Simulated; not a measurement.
System: GdAl3Pd2, space group P6/mmm.

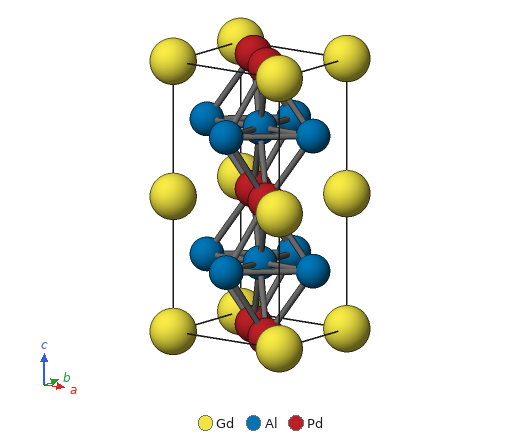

The structure (gadolinium yellow, aluminium blue, palladium red). Some periodic images of atoms are drawn too.

The structure is hexagonal, space group P6/mmm (No. 191). Conventional cell: a = 5.392 Å, b = 5.392 Å, c = 4.194 Å, α = 90.00°, β = 90.00°, γ = 120.00°. Nearest to Gd lie 6 Pd at 3.11 Å and 12 Al at 3.42 Å. Nearest to Al lie 4 Pd at 2.61 Å and 4 Al at 2.70 Å and 4 Gd at 3.42 Å. Nearest to Pd lie 6 Al at 2.61 Å and 3 Pd at 3.11 Å and 3 Gd at 3.11 Å. Farther neighbours are not listed.

```cif
data_structure
_symmetry_space_group_name_H-M 'P 1'
_symmetry_Int_Tables_number 1
_cell_length_a 5.3924
_cell_length_b 5.3924
_cell_length_c 8.3882
_cell_angle_alpha 90.000
_cell_angle_beta 90.000
_cell_angle_gamma 120.000
_cell_volume 211.23
loop_
_atom_site_label
_atom_site_type_symbol
_atom_site_fract_x
_atom_site_fract_y
_atom_site_fract_z
_atom_site_occupancy
Gd1 Gd 0.00000 0.00000 0.00000 1
Gd2 Gd 0.00000 0.00000 0.50000 1
Al3 Al 0.50000 0.00000 0.25000 1
Al4 Al 0.50000 0.00000 0.75000 1
Al5 Al 0.50000 0.50000 0.25000 1
Al6 Al 0.50000 0.50000 0.75000 1
Al7 Al 0.00000 0.50000 0.25000 1
Al8 Al 0.00000 0.50000 0.75000 1
Pd9 Pd 0.33333 0.66667 0.00000 1
Pd10 Pd 0.33333 0.66667 0.50000 1
Pd11 Pd 0.66667 0.33333 0.00000 1
Pd12 Pd 0.66667 0.33333 0.50000 1
```

Method: PBEsol with U = 6 eV on Gd f; plane-wave spin-polarised DFT, collinear, default PAW files, self-consistent single point. Run with cutoff 420 eV, 10×10×5 k-mesh, Fermi-Dirac occupations, smearing width 0.15 eV, search for lower states off, initial order antiferro q=(0,0,1/2) +-, supercell matrix ([1, 0, 0], [0, 1, 0], [0, 0, 2]), start orbitals atoms, PAW set soft 2, starting moments 7 -7 0 0 0 0 0 0 0 0 0 0 μB. Functional: PBEsol with U = 6 eV on Gd f. The cell is a database entry; whether it is the phase that this substance takes at low temperature was not checked, so the results belong to this structure alone. The program's own search for lower states was off in the run that this rests on. The 4f shell is half filled, so it carries no orbital moment to first order.

What does the calculation give for the site moment?

By Hund's rule a half-filled 4f shell holds seven parallel spins, so Gd carries about 7 μB. Opposed moments of equal size cancel, so the cell has no net moment. Symmetry leaves 3 kinds of site among the 12 atoms, and equivalent atoms carry values of equal size. Of the site moment by atom, the largest in size is 7.10 μB, on Gd1.

Site moment by atom:

| atom | site moment (μB) |
| --- | --- |
| Gd1 | 7.10 |
| Gd2 | -7.10 |
| Al3 | 0.00 |
| Al4 | 0.00 |
| Al5 | 0.00 |
| Al6 | 0.00 |
| Al7 | 0.00 |
| Al8 | 0.00 |
| Pd9 | -0.01 |
| Pd10 | 0.01 |
| Pd11 | -0.01 |
| Pd12 | 0.01 |

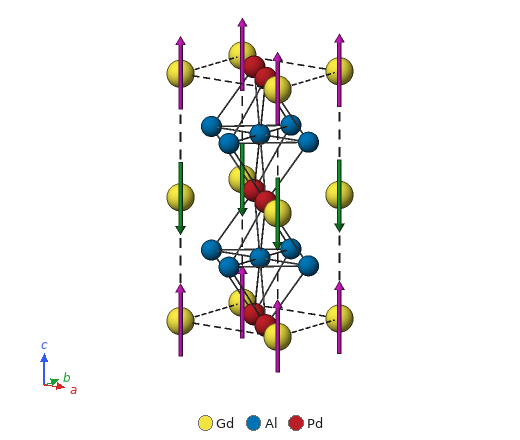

Site moment as arrows, the longest 7.10 μB. Up and down stand for the sign. Arrows give size and sign along the axis of quantisation, drawn up and down the page. The two directions have two colours.

Run time: 53 s on 4 threads of Arm Neoverse V1, shared host (SCF, PBEsol+U, spin-polarised, GdAl3Pd2, 12 atoms, k-mesh 10×10×5, cutoff 420 eV).

[Logs and program files are shortened in this print: banners, set-up blocks, solver, clock and traceback lines can be left out without a mark of their own.]

[Logs are printed without paths, hosts, clocks, repeated set-up lines and the standing remarks that a program may print on its own settings, such as how far it seeks lower states.]

[Hosts, paths, dates, database ids (printed as entryN), source tags and the programs' standing remarks are cut or masked in the printed files.]

[Where a cell is said to come from a database of computed structures, the database is the Materials Project.]
